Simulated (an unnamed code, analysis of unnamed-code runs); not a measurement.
# K_Ba in Ba2ZnF6 (I4/mmm), charge −1, part 2 of 2

Aim: the structure, spin and electronic states of K_Ba in Ba2ZnF6 (I4/mmm) with charge −1. The model is a cell of 54 host atoms with 1 Ba taken out and 1 K put in.

unnamed code; plane-wave PAW DFT, PBEsol; relaxation and single points of a defect supercell at fixed charge in a uniform background.

So far: Starting point; Relaxation, PBEsol.

## Step 2: Relaxation, PBEsol (continued)

Level of this step: plane-wave PAW DFT, PBEsol; relaxation of all atoms of a defect supercell at fixed charge in a uniform background; PAW set soft_1 (unnamed code).

The steps of the relaxation:

| step | energy less that of the first step (eV) | largest force component (eV/Å) |
| --- | --- | --- |
| 1 | 0.0000 | 1.4242 |
| 2 | -0.0280 | 1.3833 |
| 3 | -0.6158 | 0.4155 |
| 4 | -0.7321 | 0.1050 |
| 5 | -0.7393 | 0.0863 |
| 6 | -0.7432 | 0.0190 |
| 7 | -0.7493 | 0.0346 |
| 8 | -0.7432 | 0.1111 |
| 9 | -0.7547 | 0.0458 |
| 10 | -0.7575 | 0.0515 |
| 11 | -0.7595 | 0.0320 |
| 12 | -0.7651 | 0.0198 |
| 13 | -0.7639 | 0.1105 |
| 14 | -0.7682 | 0.0533 |
| 15 | -0.7707 | 0.0398 |
| 16 | -0.7718 | 0.0162 |
| 17 | -0.7724 | 0.0049 |
| 18 | -0.7725 | 0.0038 |

Relaxation steps 8, 13 were tried and not accepted.

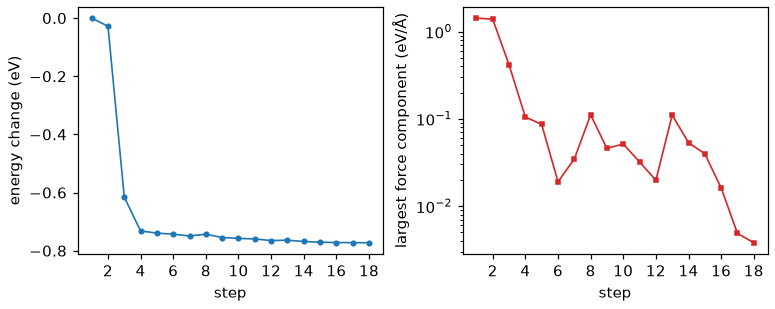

Energy and largest force along the relaxation.

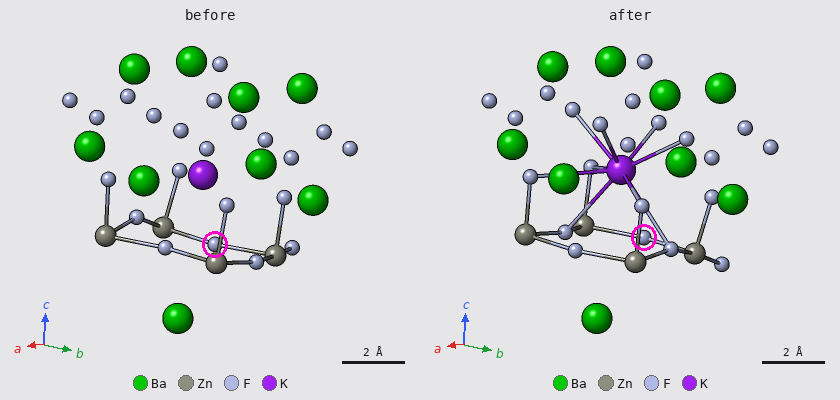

Before and after: the atoms that start within 5 Å of the centre. F15, which moves most, is ringed if it is among them.

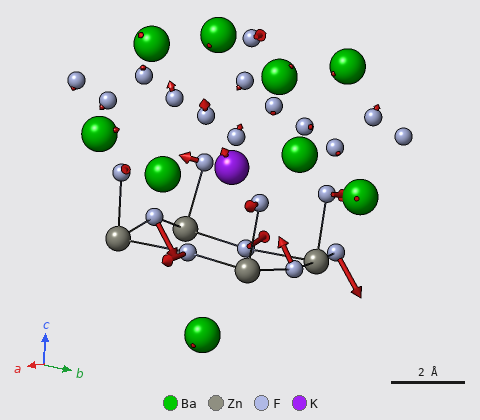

Displacements in the relaxation from the typed sites near the centre, exaggerated, the mean shift taken out; the longest in the cell stands for 0.67 Å.

The atoms that moved most (Å, from the sites as typed, ahead of the random displacement, the mean shift of all atoms taken out):

| atom | dx | dy | dz | length |
| --- | --- | --- | --- | --- |
| F15 | -0.049 | 0.657 | 0.132 | 0.671 |
| F18 | 0.451 | -0.006 | -0.485 | 0.663 |
| F36 | 0.397 | 0.001 | -0.449 | 0.599 |
| F42 | -0.039 | -0.576 | -0.102 | 0.586 |
| F9 | -0.430 | 0.005 | 0.275 | 0.511 |
| F45 | -0.259 | -0.009 | 0.332 | 0.422 |
| F14 | -0.167 | -0.360 | 0.073 | 0.404 |
| F13 | 0.129 | 0.305 | -0.017 | 0.332 |

The largest force component ends at 0.0038 eV/Å, within the tolerance of 0.01 eV/Å. The energy fell by 0.77 eV, counted from the randomly displaced start.

Neighbours of K38 at the end:

| atom | distance (Å) |
| --- | --- |
| F17 | 2.570 |
| F43 | 2.593 |
| F34 | 2.595 |
| F44 | 2.645 |
| F36 | 2.950 |
| F31 | 3.064 |
| F45 | 3.083 |
| F40 | 3.162 |
| F4 | 3.196 |

## Step 3: Single point on the relaxed structure

This run also reports how far each state near the gap is spread.

qm1.point/input.yaml reads:

```yaml
crystal:
  checkpoint: "../qm1.relax_smeared.run"
  host: checkpoint
total_charge: -1
basis:
  ecutwfc: 420
  xc_grid: 2
hamiltonian:
  xc: pbesol
  pseudopotentials: { kind: paw, paw: { folder: soft_1 }, xc_functional: pbe }
kpoints:
  mp_grid: { grid: [1, 1, 1] }
scf:
  occupations: { method: fermi_dirac, width: 0.01 }
  max_iter: 80
output:
  forces: true
  eigenvalues: true
  charged_corrections:
    epsilon: [2.72, 2.72, 2.66]
    static_epsilon: [22.51, 22.51, 20.31]
    defect_position: [0.570675, 0.385366, 0.295829]
  eigenstates: { localisation: true }
  populations: true
  band_densities: [{ bands: [v1, v1] }, { bands: [c1, c1] }]
  write_density: true
  write_potential: true
  volumetric_format: npy
checkpoint:
  read: "../qm1.relax_smeared.run"
  write: "../qm1.point.run"
  compress: false
  write_wavefunctions: false
  write_every: 100000
```

Started as:

```sh
$ dft run input.yaml --threads 4 --pin off --max-ram 7536MiB --backend cpu --events-out ev --progress --plain --runs-dir out
```

Numbers of over 12 decimals in the logs are rounded to 6 here.

Log:

```text
[...]
crystal.checkpoint: the structure is that of <dir>, a `relax` run, at its step 18: its result, under pbesol at a charge of -1 e; 54 atoms read, 0 with a starting moment; crystal.structure_sha256 for this input is
[...]
Crystal: 54 atoms, lattice volume = 802.430 Å³
Basis set: ecut = 420 eV, 15695 PW (Γ), exchange–correlation on 120×180×120 points (8 copies of the dense FFT grid, shifted against one another)
Bands: 276, of which v1, the nominal top of the filled ones, is band 222 counted from 1 (221 counted from 0)
Symmetry: 1 space group operations
[...]
k-points: 1
[...]
Stability of the state it starts from, as read at its close in the unpolarized treatment: not read negative (Ritz values of 1 − χ₀K, real part plus size of imaginary part, from 1.0 to 1.4, by its mixing steps under no symmetry)
[...]
SCF iter   1: F=—  HF=-114577.957785 eV  |F-HF|=—  |Δ(HF+E_count)|=         —  Δρ=2.74e-6  dr2=3.34e-8  ethr=2.38e-11  ⟨swp⟩=4.0  Hψ=681  notcnv=0
[...]
SCF iter   2: F=-114577.957785 eV  HF=-114577.957785 eV  |F-HF|=1.40e-9  |Δ(HF+E_count)|=   1.01e-8  Δρ=8.57e-7  dr2=4.87e-9  ethr=7.51e-12  ⟨swp⟩=8.0  Hψ=1481  notcnv=0
SCF 1 converged in 2 iterations: F = -114577.957785 eV  dr2 = 4.87e-9
[...]
SCF converged after 2 iterations
Free energy (F): -114577.957785 eV
[...]
Internal energy: -114577.957785 eV  (E = F + TS)
E sigma→0 (E₀):  -114577.957785 eV
Fermi energy:    7.742509 eV
[...]
--- Forces (eV/Å), atoms counted from 1 ---
  atom   1  Ba    -0.00113878     0.00231757    -0.00231651
  atom   2  Ba    -0.00191342     0.00060052     0.00211032
  [... 1 atom left out ...]
  atom   4  F      0.00095613    -0.00064154     0.00131508
  [... 12 atoms left out ...]
  atom  17  F     -0.00191835    -0.00070545     0.00050997
  [... 13 atoms left out ...]
  atom  31  F      0.00075671     0.00073998    -0.00220623
  [... 2 atoms left out ...]
  atom  34  F      0.00077186     0.00158266    -0.00014241
  [... 1 atom left out ...]
  atom  36  F     -0.00086211     0.00018962     0.00108228
  [... 1 atom left out ...]
  atom  38  K     -0.00104152    -0.00189922     0.00162051
  [... 1 atom left out ...]
  atom  40  F     -0.00041117     0.00056365     0.00016901
  [... 2 atoms left out ...]
  atom  43  F     -0.00046221    -0.00001942     0.00048383
  atom  44  F      0.00207807     0.00180175    -0.00082327
  atom  45  F      0.00043062    -0.00048549    -0.00135050
  [... 9 atoms left out ...]
  max |Σ_I F_I| component: 2.59e-5 eV/Å
[...]
F Makov-Payne    = n/a  (the rows are of the electrons' constant alone; dft place-levels tells what screens the charge)
[...]
--- Band table (eV) ---
[...]
--- Löwdin populations: 54 sites ---
  site symbol       q [e]
     0     Ba      8.2098
     1     Ba      8.2240
  [... 1 atom left out ...]
     3      F      7.7347
  [... 12 atoms left out ...]
    16      F      7.7771
  [... 13 atoms left out ...]
    30      F      7.7360
  [... 2 atoms left out ...]
    33      F      7.7761
  [... 1 atom left out ...]
    35      F      7.7422
  [... 1 atom left out ...]
    37      K      8.2324
  [... 1 atom left out ...]
    39      F      7.7358
  [... 2 atoms left out ...]
    42      F      7.7774
    43      F      7.7768
    44      F      7.7419
  [... 9 atoms left out ...]
  spilling = 0.007703 (of n_electrons = 444.000000)
--- Band densities, each state counted as filled ---
  window                                       electrons  max residual (eV)  cut levels
  bands: [v1, v1]                               2.000000             2.2e-9           0
  bands: [c1, c1]                               2.000000             5.8e-5           0
```

It took 8.6 s on 4 threads of Arm Neoverse N1, shared host; peak memory 1 GiB.

States next to the filling edge at the first k-point, on the run's own zero (eigenstates.tsv). The participation number counts the atoms that a state is spread over, of 54; bands count from 0.

| spin | band | energy (eV) | occupation | participation | largest share on | share |
| --- | --- | --- | --- | --- | --- | --- |
| both | 216 | 4.771 | 2.00 | 12.3 | Zn48 | 0.14 |
| both | 217 | 5.010 | 2.00 | 17.4 | Zn39 | 0.12 |
| both | 218 | 5.053 | 2.00 | 16.5 | Zn21 | 0.11 |
| both | 219 | 5.202 | 2.00 | 9.6 | Zn21 | 0.18 |
| both | 220 | 5.256 | 2.00 | 10.6 | Zn12 | 0.17 |
| both | 221 | 5.286 | 2.00 | 10.0 | Zn3 | 0.18 |
| both | 222 | 10.199 | 0.00 | 36.4 | Zn12 | 0.05 |
| both | 223 | 11.535 | 0.00 | 26.7 | Zn21 | 0.09 |
| both | 224 | 11.612 | 0.00 | 26.2 | Zn30 | 0.08 |
| both | 225 | 12.176 | 0.00 | 29.6 | Ba19 | 0.07 |
| both | 226 | 12.199 | 0.00 | 37.2 | Zn21 | 0.05 |

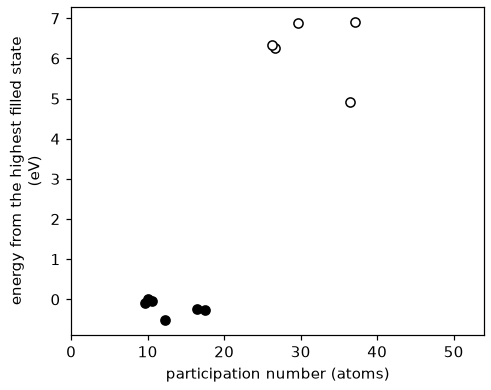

States next to the filling edge at the first k-point: energy against spread. Filled marks are occupied, open marks empty.

Under PBEsol at the zone centre alone, the highest filled state is spread over 10 of 54 atoms, and the lowest empty one, 4.91 eV above it, is spread over 36 of 54 atoms.

Löwdin populations of the atoms near the centre, and their excess over far atoms of the same element, which can also hold differences between inequivalent host sites (the log counts sites from 0):

| atom | distance from the centre (Å) | electrons | excess |
| --- | --- | --- | --- |
| K38 | 0.16 | 8.232 | - |
| F17 | 2.57 | 7.777 | 0.025 |
| F43 | 2.64 | 7.777 | 0.025 |
| F34 | 2.70 | 7.776 | 0.024 |
| F44 | 2.80 | 7.777 | 0.025 |
| F36 | 2.86 | 7.742 | -0.010 |
| F45 | 2.97 | 7.742 | -0.010 |
| F31 | 3.13 | 7.736 | -0.016 |

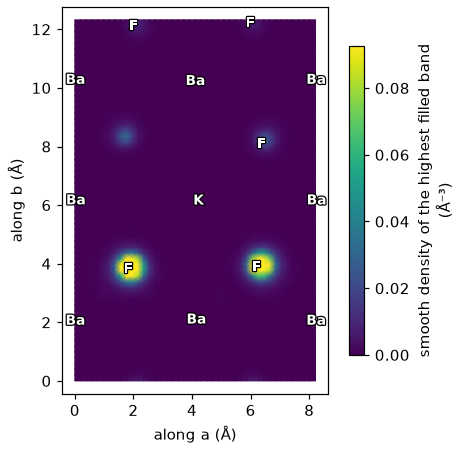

Smooth density of the highest filled band in the ab plane at fractional z = 0.296, through the centre, with atoms of Ba and F and K within 0.45 Å of it.

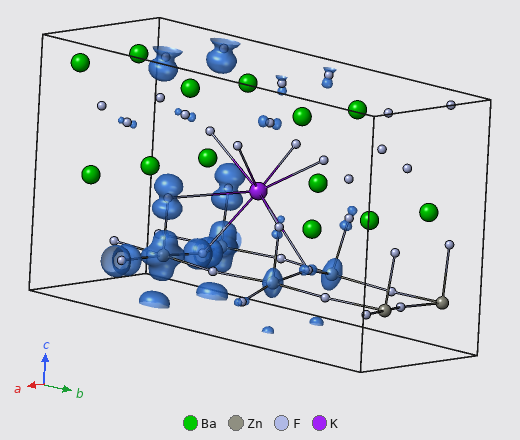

Surface of smooth density of the highest filled band = 0.041 Å⁻³, which holds about 70 % of the integral of its size.

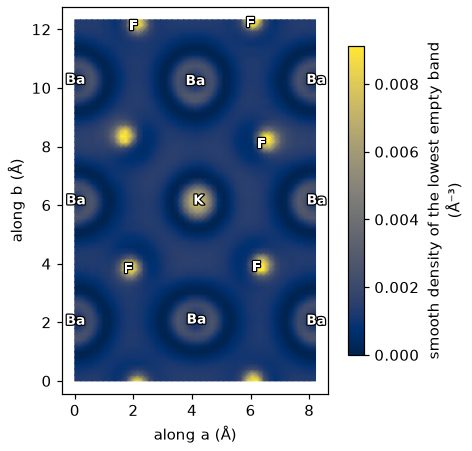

Smooth density of the lowest empty band in the ab plane at fractional z = 0.296, through the centre, with atoms of Ba and F and K within 0.45 Å of it.

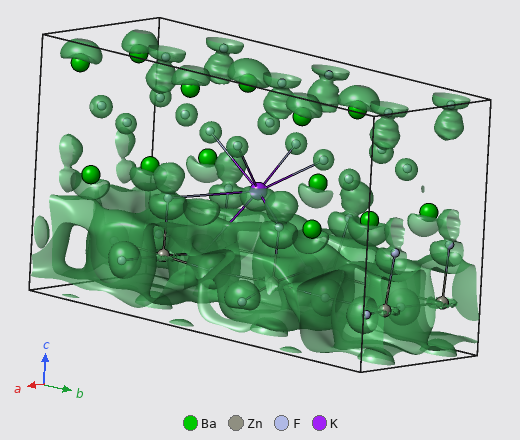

Surface of smooth density of the lowest empty band = 0.0027 Å⁻³, which holds about 70 % of the integral of its size.

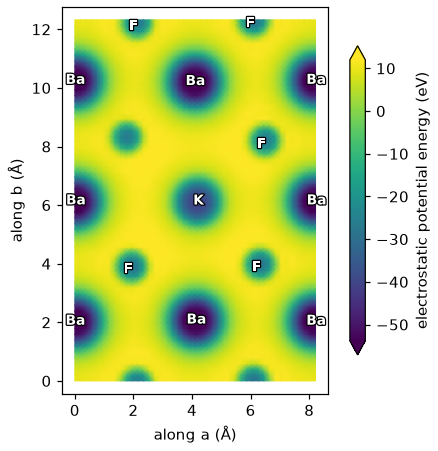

Electrostatic potential energy in the ab plane at fractional z = 0.296, through the centre, with atoms of Ba and F and K within 0.45 Å of it. With pseudopotentials it is smooth inside the atoms' cores, unlike the true potential.

## Step 4: Summary of results

```json
{
 "charge": "−1",
 "total moment": "none, the run has no spin polarisation",
 "energy gained in the first finished relaxation of this state as set up": "0.77 eV, from the randomly displaced start",
 "largest displacement from the ideal sites": "0.67 Å",
 "neighbours of K38": "F 2.57, F 2.59, F 2.59, F 2.65, F 2.95, F 3.06, F 3.08 Å",
 "move of K38 off its site": "0.16 Å",
 "highest filled state at the first k-point": "spread over 10 of 54 atoms",
 "lowest empty state at the first k-point": "4.91 eV above it, spread over 36 of 54 atoms"
}
```

In words: At charge −1 the cell relaxes by 0.77 eV from its start (a figure that depends in part on that start) in its first finished relaxation; after the last one (PBEsol) atoms stand up to 0.67 Å from the ideal sites; at the first k-point the highest filled state is spread over 10 of 54 atoms and the lowest empty one lies 4.91 eV above it. The energy fell by 0.772 eV from the randomly displaced start; against the sites as typed, F15 ends farthest off, by 0.67 Å, once the mean shift is taken out. Keep in mind: sampling at the zone centre alone can move energies of charged and open-shell states by tenths of an eV or more in cells of this size; the images are only 8.2 Å apart; PBEsol makes the gap too small and tends to spread out bound carriers; spin–orbit coupling, which can matter with heavy atoms, is left out.

[Logs are printed without paths, hosts, clocks, repeated set-up lines and the standing remarks that a program may print on its own settings, such as how far it seeks lower states.]

[Hosts, paths, dates, database ids (printed as entryN), source tags and the programs' standing remarks are cut or masked in the printed files.]

[A defect's name tells the site on which it was built; relaxed atoms can leave that site.]

[For some hosts the program warned that the k-mesh of the response run may be too coarse for force constants and the static dielectric constant; such warnings are not shown here.]
